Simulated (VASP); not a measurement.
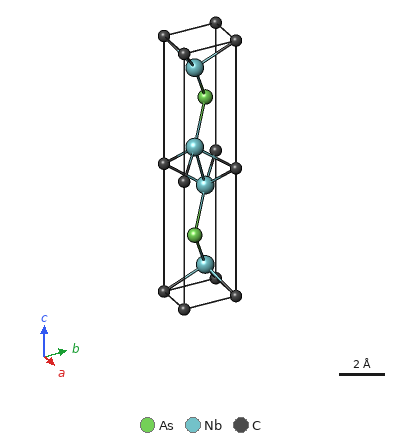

*The structure (ball-and-stick view of the cell of the calculation, seen slightly off an axis).*

Near neighbours in the crystal (not all of them lie inside the picture): As has 6 Nb at 2.68 Å; Nb has 3 As at 2.68 Å, 3 C at 2.24 Å and 3 Nb at 2.98 Å; C has 6 Nb at 2.24 Å.

## Nb2AsC: core levels calculation (part 1 of 2)

Nb2AsC (P6₃/mmc, 8 atoms in the cell), computed with Kohn-Sham DFT of a periodic cell, PBEsol, VASP PAW PBE potentials, recommended, no spin polarisation (VASP 6.6.1).

The structure derives from a Materials Project entry.

OSZICAR:
```
N       E                     dE             d eps       ncg     rms          rms(c)
DAV:   1     0.785604084480E+03    0.78560E+03   -0.37766E+04  2360   0.170E+03
DAV:   2    -0.440026738175E+02   -0.82961E+03   -0.81705E+03  2872   0.666E+02
DAV:   3    -0.120076288679E+03   -0.76074E+02   -0.75234E+02  3840   0.153E+02
DAV:   4    -0.125507407232E+03   -0.54311E+01   -0.53891E+01  3720   0.361E+01
DAV:   5    -0.125843527990E+03   -0.33612E+00   -0.33427E+00  3968   0.933E+00    0.238E+01
RMM:   6    -0.113436254469E+03    0.12407E+02   -0.53756E+01  3378   0.294E+01    0.605E+00
RMM:   7    -0.114474657415E+03   -0.10384E+01   -0.16070E+01  3832   0.131E+01    0.356E+00
RMM:   8    -0.114394667337E+03    0.79990E-01   -0.18747E+00  3796   0.665E+00    0.171E+00
RMM:   9    -0.114447006446E+03   -0.52339E-01   -0.71839E-01  4165   0.372E+00    0.924E-01
RMM:  10    -0.114467508547E+03   -0.20502E-01   -0.38768E-01  4327   0.213E+00    0.598E-01
RMM:  11    -0.114502320850E+03   -0.34812E-01   -0.34035E-01  4354   0.179E+00    0.554E-01
RMM:  12    -0.114499342244E+03    0.29786E-02   -0.13424E-01  4053   0.149E+00    0.178E-01
RMM:  13    -0.114507749266E+03   -0.84070E-02   -0.87451E-02  4465   0.944E-01    0.117E-01
RMM:  14    -0.114511360230E+03   -0.36110E-02   -0.37564E-02  4536   0.648E-01    0.109E-01
RMM:  15    -0.114514768686E+03   -0.34085E-02   -0.36946E-02  4416   0.512E-01    0.590E-02
RMM:  16    -0.114516543991E+03   -0.17753E-02   -0.18026E-02  4494   0.419E-01    0.378E-02
RMM:  17    -0.114518226415E+03   -0.16824E-02   -0.17501E-02  4459   0.343E-01    0.296E-02
RMM:  18    -0.114519195244E+03   -0.96883E-03   -0.97556E-03  4468   0.287E-01    0.866E-03
RMM:  19    -0.114520132172E+03   -0.93693E-03   -0.94445E-03  4359   0.234E-01    0.386E-02
RMM:  20    -0.114520865757E+03   -0.73358E-03   -0.66349E-03  4380   0.235E-01    0.139E-01
RMM:  21    -0.114521246931E+03   -0.38117E-03   -0.51761E-03  4309   0.192E-01    0.730E-02
RMM:  22    -0.114521633945E+03   -0.38701E-03   -0.39467E-03  4365   0.151E-01    0.745E-02
RMM:  23    -0.114521932208E+03   -0.29826E-03   -0.31134E-03  4343   0.125E-01    0.647E-02
RMM:  24    -0.114522167486E+03   -0.23528E-03   -0.25097E-03  4291   0.109E-01    0.519E-02
RMM:  25    -0.114522355495E+03   -0.18801E-03   -0.19765E-03  4285   0.948E-02    0.352E-02
RMM:  26    -0.114522518300E+03   -0.16281E-03   -0.16243E-03  3935   0.772E-02    0.433E-02
RMM:  27    -0.114522649128E+03   -0.13083E-03   -0.13063E-03  3817   0.669E-02    0.467E-02
RMM:  28    -0.114522753506E+03   -0.10438E-03   -0.10884E-03  3955   0.609E-02    0.367E-02
RMM:  29    -0.114522839727E+03   -0.86221E-04   -0.87672E-04  3638   0.534E-02    0.338E-02
RMM:  30    -0.114522913684E+03   -0.73957E-04   -0.74382E-04  3376   0.464E-02    0.339E-02
RMM:  31    -0.114522972657E+03   -0.58973E-04   -0.60060E-04  3271   0.424E-02    0.324E-02
RMM:  32    -0.114523022897E+03   -0.50239E-04   -0.51029E-04  3113   0.382E-02    0.283E-02
RMM:  33    -0.114523062006E+03   -0.39110E-04   -0.40337E-04  3194   0.365E-02    0.229E-02
RMM:  34    -0.114523097412E+03   -0.35406E-04   -0.36117E-04  3723   0.362E-02    0.131E-02
RMM:  35    -0.114523125397E+03   -0.27985E-04   -0.27781E-04  3106   0.304E-02    0.887E-03
RMM:  36    -0.114523149842E+03   -0.24445E-04   -0.24524E-04  2793   0.277E-02    0.700E-03
RMM:  37    -0.114523169309E+03   -0.19467E-04   -0.19174E-04  2702   0.254E-02    0.562E-03
RMM:  38    -0.114523186493E+03   -0.17183E-04   -0.17150E-04  2610   0.240E-02    0.584E-03
RMM:  39    -0.114523199602E+03   -0.13110E-04   -0.14151E-04  2608   0.207E-02    0.402E-03
RMM:  40    -0.114523212140E+03   -0.12538E-04   -0.11900E-04  2520   0.189E-02    0.649E-03
RMM:  41    -0.114523221108E+03   -0.89677E-05   -0.91925E-05  2493   0.175E-02    0.618E-03
RMM:  42    -0.114523229636E+03   -0.85274E-05   -0.86348E-05  2397   0.144E-02    0.654E-03
RMM:  43    -0.114523235526E+03   -0.58905E-05   -0.64149E-05  2379   0.132E-02    0.438E-03
RMM:  44    -0.114523241474E+03   -0.59477E-05   -0.59901E-05  2260   0.109E-02    0.453E-03
RMM:  45    -0.114523245834E+03   -0.43598E-05   -0.45092E-05  2149   0.101E-02    0.403E-03
RMM:  46    -0.114523249694E+03   -0.38607E-05   -0.41562E-05  2166   0.898E-03    0.357E-03
RMM:  47    -0.114523252522E+03   -0.28280E-05   -0.31752E-05  2210   0.877E-03    0.199E-03
RMM:  48    -0.114523255376E+03   -0.28541E-05   -0.30357E-05  2161   0.823E-03    0.161E-03
RMM:  49    -0.114523257628E+03   -0.22518E-05   -0.22654E-05  2052   0.726E-03    0.143E-03
RMM:  50    -0.114523259677E+03   -0.20486E-05   -0.21085E-05  1744   0.598E-03    0.156E-03
RMM:  51    -0.114523261404E+03   -0.17271E-05   -0.16351E-05  1637   0.557E-03    0.140E-03
RMM:  52    -0.114523262908E+03   -0.15038E-05   -0.15245E-05  1461   0.478E-03    0.154E-03
RMM:  53    -0.114523264074E+03   -0.11665E-05   -0.11721E-05  1368   0.441E-03    0.152E-03
RMM:  54    -0.114523265149E+03   -0.10745E-05   -0.10967E-05  1276   0.390E-03    0.166E-03
RMM:  55    -0.114523265952E+03   -0.80318E-06   -0.82601E-06  1228   0.361E-03
   1 F= -.11452327E+03 E0= -.11452344E+03  d E =0.531521E-03
```

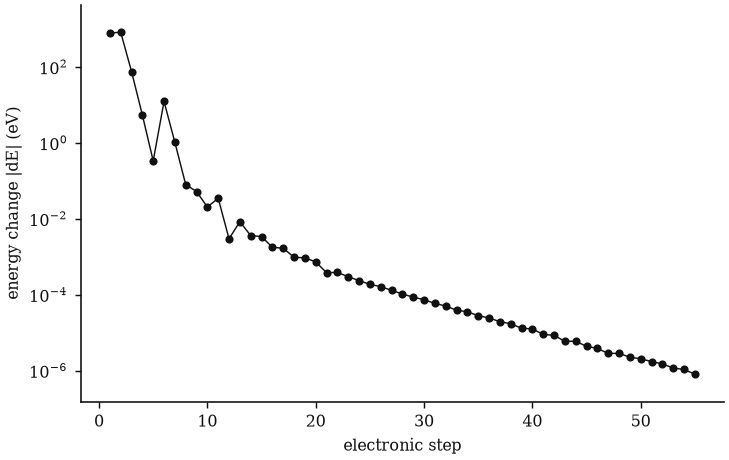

*Convergence of the self-consistent field: energy change |dE| against the electronic step.*

It takes 55 electronic steps. The density is held fixed in the first few steps, and dE rises again when its update begins.

Parts of OUTCAR:
```
SYSTEM = Nb2AsC
   PREC = Accurate
   ENCUT = 520
   EDIFF = 1E-6
   ISMEAR = 1
   LREAL = .False.
   LASPH = .True.
   NELM = 60
   ISIF = 2
   GGA = PS
   NELECT = 71.0

 ion  position               nearest neighbor table
   1  0.667  0.333  0.250-   3 2.68   6 2.68   3 2.68   6 2.68   3 2.68   6 2.68
   2  0.333  0.667  0.750-   4 2.68   5 2.68   4 2.68   5 2.68   4 2.68   5 2.68
   3  0.333  0.667  0.405-   7 2.24   7 2.24   7 2.24   1 2.68   1 2.68   1 2.68   5 2.98   5 2.98
                             5 2.98
   4  0.667  0.333  0.905-   8 2.24   8 2.24   8 2.24   2 2.68   2 2.68   2 2.68   6 2.98   6 2.98
                             6 2.98
   5  0.667  0.333  0.595-   7 2.24   7 2.24   7 2.24   2 2.68   2 2.68   2 2.68   3 2.98   3 2.98
                             3 2.98
   6  0.333  0.667  0.095-   8 2.24   8 2.24   8 2.24   1 2.68   1 2.68   1 2.68   4 2.98   4 2.98
                             4 2.98
   7  0.000  0.000  0.500-   3 2.24   5 2.24   3 2.24   5 2.24   5 2.24   3 2.24
   8  0.000  0.000  0.000-   4 2.24   6 2.24   6 2.24   4 2.24   4 2.24   6 2.24

  LATTYP: Found a hexagonal cell.
 ALAT       =     3.3572416770
 C/A-ratio  =     3.5540951525

  Lattice vectors:

 A1 = (   3.3572416770,   0.0000000000,   0.0000000000)
 A2 = (  -1.6786208380,   2.9074565790,   0.0000000000)
 A3 = (   0.0000000000,   0.0000000000,  11.9319563700)

Analysis of symmetry for initial positions (statically):
=====================================================================
 Subroutine PRICEL returns:
 Original cell was already a primitive cell.

 Routine SETGRP: Setting up the symmetry group for a
 hexagonal supercell.

 Subroutine GETGRP returns: Found 12 space group operations
 (whereof  6 operations were pure point group operations)
 out of a pool of 24 trial point group operations.

The static configuration has the point symmetry C_3v.
 The point group associated with its full space group is D_3h.

Analysis of symmetry for dynamics (positions and initial velocities):
=====================================================================
 Subroutine PRICEL returns:
 Original cell was already a primitive cell.

 Routine SETGRP: Setting up the symmetry group for a
 hexagonal supercell.

 Subroutine GETGRP returns: Found 12 space group operations
 (whereof  6 operations were pure point group operations)
 out of a pool of 24 trial point group operations.

The dynamic configuration has the point symmetry C_3v.
 The point group associated with its full space group is D_3h.

 Subroutine INISYM returns: Found 12 space group operations
 (whereof  6 operations are pure point group operations),
 and found     1 'primitive' translations

----------------------------------------------------------------------------------------

                                     Primitive cell

  volume of cell :     116.4682

  direct lattice vectors                    reciprocal lattice vectors
     3.357241677  0.000000000  0.000000000     0.297863573  0.171971614  0.000000000
    -1.678620838  2.907456579  0.000000000     0.000000000  0.343943228  0.000000000
     0.000000000  0.000000000 11.931956370     0.000000000  0.000000000  0.083808553

  length of vectors
     3.357241677  3.357241677 11.931956370     0.343943228  0.343943228  0.083808553

  position of ions in fractional coordinates (direct lattice)
     0.666666670  0.333333330  0.250000000
     0.333333330  0.666666670  0.750000000
     0.333333330  0.666666670  0.405333840
     0.666666670  0.333333330  0.905333840
     0.666666670  0.333333330  0.594666160
     0.333333330  0.666666670  0.094666160
     0.000000000  0.000000000  0.500000000
     0.000000000  0.000000000  0.000000000

  ion indices of the primitive-cell ions
   primitive index   ion index
                 1           1
                 2           2
                 3           3
                 4           4
                 5           5
                 6           6
                 7           7
                 8           8

----------------------------------------------------------------------------------------

 KPOINTS: Automatic mesh

Automatic generation of k-mesh.
 Grid dimensions read from file:
 generate k-points for:   10   10    3

 Generating k-lattice:

  Cartesian coordinates                     Fractional coordinates (reciprocal lattice)
     0.029786357  0.017197161  0.000000000     0.100000000  0.000000000  0.000000000
     0.000000000  0.034394323  0.000000000     0.000000000  0.100000000  0.000000000
     0.000000000  0.000000000  0.027936184     0.000000000  0.000000000  0.333333333

  Length of vectors
     0.034394323  0.034394323  0.027936184

  Shift w.r.t. Gamma in fractional coordinates (k-lattice)
     0.000000000  0.000000000  0.000000000

 Subroutine IBZKPT returns following result:
 ===========================================

 Found     28 irreducible k-points:

 Following reciprocal coordinates:
            Coordinates               Weight
  0.000000  0.000000  0.000000      1.000000
  0.100000  0.000000  0.000000      6.000000
  0.200000  0.000000  0.000000      6.000000
  0.300000  0.000000  0.000000      6.000000
  0.400000  0.000000  0.000000      6.000000
  0.500000  0.000000  0.000000      3.000000
  0.100000  0.100000  0.000000      6.000000
  0.200000  0.100000  0.000000     12.000000
  0.300000  0.100000  0.000000     12.000000
  0.400000  0.100000  0.000000     12.000000
  0.200000  0.200000  0.000000      6.000000
  0.300000  0.200000  0.000000     12.000000
  0.400000  0.200000  0.000000      6.000000
  0.300000  0.300000  0.000000      6.000000
  0.000000  0.000000  0.333333      2.000000
  0.100000  0.000000  0.333333     12.000000
  0.200000  0.000000  0.333333     12.000000
  0.300000  0.000000  0.333333     12.000000
  0.400000  0.000000  0.333333     12.000000
  0.500000  0.000000  0.333333      6.000000
  0.100000  0.100000  0.333333     12.000000
  0.200000  0.100000  0.333333     24.000000
  0.300000  0.100000  0.333333     24.000000
  0.400000  0.100000  0.333333     24.000000
 [... further k-points ...]
   k-points           NKPTS =     28   k-points in BZ     NKDIM =     28   number of bands    NBANDS=     42
   number of dos      NEDOS =    301   number of ions     NIONS =      8
   total plane-waves  NPLWV =  70560
   dimension x,y,z NGX =    28 NGY =   28 NGZ =   90
   dimension x,y,z NGXF=    56 NGYF=   56 NGZF=  180
   ions per type =               1   1   4   2
   NGX,Y,Z   is equivalent  to a cutoff of  13.87, 13.87, 12.54 a.u.
   NGXF,Y,Z  is equivalent  to a cutoff of  27.73, 27.73, 25.08 a.u.
 SYSTEM =  Nb2AsC
   PREC   = accura    normal or accurate (medium, high low for compatibility)
   ISTART =      0    job   : 0-new  1-cont  2-samecut
   ICHARG =      2    charge: 1-file 2-atom 10-const
   ISPIN  =      1    spin polarized calculation?
   LNONCOLLINEAR =      F non collinear calculations
   LSORBIT =      F    spin-orbit coupling
   LASPH  =      T    aspherical Exc in radial PAW
   ENCUT  =  520.0 eV  38.22 Ry    6.18 a.u.   6.24  6.24 22.19*2*pi/ulx,y,z
   NELM   =     60;   NELMIN=  2; NELMDL= -5     # of ELM steps
   EDIFF  = 0.1E-05   stopping-criterion for ELM
   LREAL  =      F    real-space projection
   EDIFFG = 0.1E-04   stopping-criterion for IOM
   NSW    =      0    number of steps for IOM
   IBRION =     -1    ionic relax: 0-MD 1-quasi-New 2-CG
   NFREE  =      0    steps in history (QN), initial steepest desc. (CG)
   ISIF   =      2    stress and relaxation
   ISYM   =      2    0-nonsym 1-usesym 2-fastsym
   POTIM  = 0.5000    time-step for ionic-motion
   TEBEG  =    0.0;   TEEND  =   0.0 temperature during run
   PSTRESS=    0.0 pullay stress
   NELECT =      71.0000    total number of electrons
   NUPDOWN=      -1.0000    fix difference up-down
   EMIN   =  10.00;   EMAX   =-10.00  energy-range for DOS
   EFERMI =   0.00;   METHOD = LEGACY
   ISMEAR =     1;   SIGMA  =   0.10  broadening in eV -4-tet -1-fermi 0-gaus
   EFERMI_NEDOS =   21; number of points for ismear=-14 and -15
   IALGO  =     68    algorithm
   IMIX   =      4    mixing-type and parameters
     AMIX     =   0.40;   BMIX     =  1.00
     AMIX_MAG =   1.60;   BMIX_MAG =  1.00
  volume/ion in A,a.u.               =      14.56        98.25
  Fermi-wavevector in a.u.,A,eV,Ry     =   1.388114  2.623155 26.216526  1.926860
  Thomas-Fermi vector in A             =   2.512271
   LORBIT       =      0    0 simple, 1 ext, 2 COOP (PROOUT), +10 PAW based schemes
   GGA     = PS    functional components
   LHFCALC =     F    Hartree Fock is set to
   AEXX    =    0.0000 exact exchange contribution
   IVDW    =     0    specifies the selected vdW correction
   LEPSILON=     F    determine dielectric tensor
   LRPA    =     F    only Hartree local field effects (RPA)
 non-spin polarized calculation
 RMM-DIIS sequential band-by-band and
 Methfessel and Paxton  Order N= 1 SIGMA  =   0.10
  energy-cutoff  :      520.00
  volume of cell :      116.47
 maximum number of plane-waves:      3165
 NGX is ok and might be reduce to    28
   NGX = 13   NGY = 13   NGZ = 45

 number of electron      71.0000004 magnetization

 Free energy of the ion-electron system (eV)
  ---------------------------------------------------
  ext. energy  EPLUGINS =         0.00000000
  ---------------------------------------------------
  free energy    TOTEN  =      -114.52326595 eV

  energy without entropy =     -114.52379747  energy(sigma->0) =     -114.52344313
```

Timing: the VASP run behind this (8 atoms in its input) took 5.1 min (wall time) on 4 MPI ranks of Intel Xeon Platinum 8259CL (Skylake/Cascade Lake). The command was `mpirun -np 4 vasp_std > vasp.out`. The host was shared with other jobs.
